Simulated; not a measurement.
BSiH₅S: single-point calculation

BSiH₅S, computed with RKS wB97M-V/def2-TZVPP.

The geometry comes from this level: PBE0-D4/def2-TZVP.

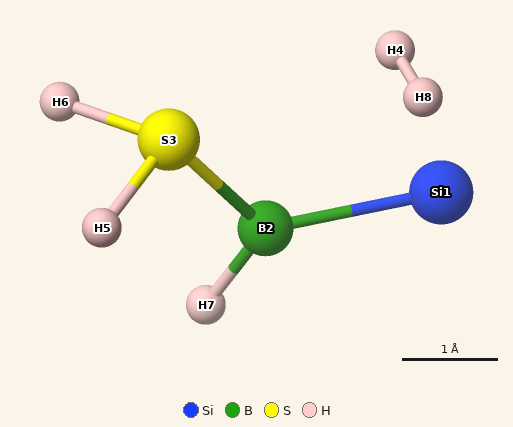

Figure 1. The structure as given in the input (ball-and-stick view, seen at a tilt; atoms are numbered from 1 in the order of the input).

The input
```yaml
crystal:
  periodic: [false, false, false]
  atoms:
    - {symbol: Si, position_ang: [0.694231, -1.821737, 0.842287]}
    - {symbol: B, position_ang: [0.482492, 0.059881, 0.784838]}
    - {symbol: S, position_ang: [-0.442416, 0.827779, -0.641999]}
    - {symbol: H, position_ang: [-0.646732, -1.756797, -0.405802]}
    - {symbol: H, position_ang: [0.335543, 1.837997, -1.117723]}
    - {symbol: H, position_ang: [-1.308590, 1.745896, -0.128898]}
    - {symbol: H, position_ang: [0.893665, 0.858801, 1.575452]}
    - {symbol: H, position_ang: [0.026235, -1.836241, -0.864113]}
basis:
  gaussian: {orbitals: def2-TZVPP}
hamiltonian: {xc: {name: wB97M-V}}
```

Run as:
```bash
dft run in.yaml --threads 2 --pin off --events-out ev --progress --plain --max-ram 4352MiB
```

The program's output
```
Functional definition: wB97M-V
  name "wB97M-V"
  cite "Mardirossian & Head-Gordon, J. Chem. Phys. 144, 214110 (2016) doi:10.1063/1.4952647"
  cite "Becke, J. Chem. Phys. 107, 8554 (1997) doi:10.1063/1.475007"
  cite "Vydrov & Van Voorhis, J. Chem. Phys. 133, 244103 (2010) doi:10.1063/1.3521275"
  # Of w^i u^j: cxij and so on, Table III.
  parameter omega = 0.3/bohr
  parameter cx = 0.15
  parameter cx01 = 1.007
  parameter cx10 = 0.259
  parameter css00 = 0.443
  parameter css04 = -1.437
  parameter css10 = -4.535
  parameter css20 = -3.390
  parameter css43 = 4.278
  parameter cos00 = 1.000
  parameter cos10 = 1.358
  parameter cos20 = 2.924
  parameter cos21 = -8.812
  parameter cos60 = -1.390
  parameter cos61 = 9.142
  parameter b = 6.0
  parameter c = 0.01
  gx(w, u) = 1 - cx + cx01*u + cx10*w
  gss(w, u) = css00 + css04*u^4 + css10*w + css20*w^2 + css43*w^4*u^3
  gos(w, u) = cos00 + cos10*w + (cos20 + cos21*u)*w^2 + (cos60 + cos61*u)*w^6
  exchange = spin_sum(e_x_unif_sr(omega)*gx(b97_w, b97_u_x)) + cx*exact_x_sr(omega) + exact_x_lr(omega)
  correlation = spin_sum(e_c_pw_mod_same_spin*gss(b97_w, b97_u_same))
      + integral(e_c_pw_mod_opposite_spin*gos(b97_w_opposite, b97_u_opposite)) + vv10(b, c)
1046 factors; their error is unknown
248 factors; integrals over basis functions are off by at most 1.2e-5 eV
mean field evaluation 1: about -19463.0045 eV, gradient 2.7e1 eV
mean field evaluation 2: about -19464.1781 eV, gradient 2.1e1 eV
mean field evaluation 4: about -19465.5452 eV, gradient 1.0e0 eV
mean field evaluation 8: about -19465.5574 eV, gradient 4.7e-2 eV
mean field evaluation 16: about -19465.5606 eV, gradient 1.1e-4 eV
mean field -19465.56064980 eV, -715.3461596491 hartree, gradient 4.4e-5 eV, S^2 0.000000; 0 other end points of the search recorded, 0 dependent functions left out
reference -19465.56069717 eV, -715.3461613901 hartree; 20, 20 occupied and 165, 165 virtual orbitals, 1046 factors
Total energy: -19465.56069717 eV, -715.3461613901 hartree
```

Key numbers

```csv
quantity,value
outcome,converged
total energy,−19465.5607 eV
SCF solution under orbital rotations,stable
hardware,"2 threads of Arm Neoverse V2, 23 GiB of memory available, shared host"
wall time,8.5 s (CPU time 16 s)
peak memory,0.51 GiB
```
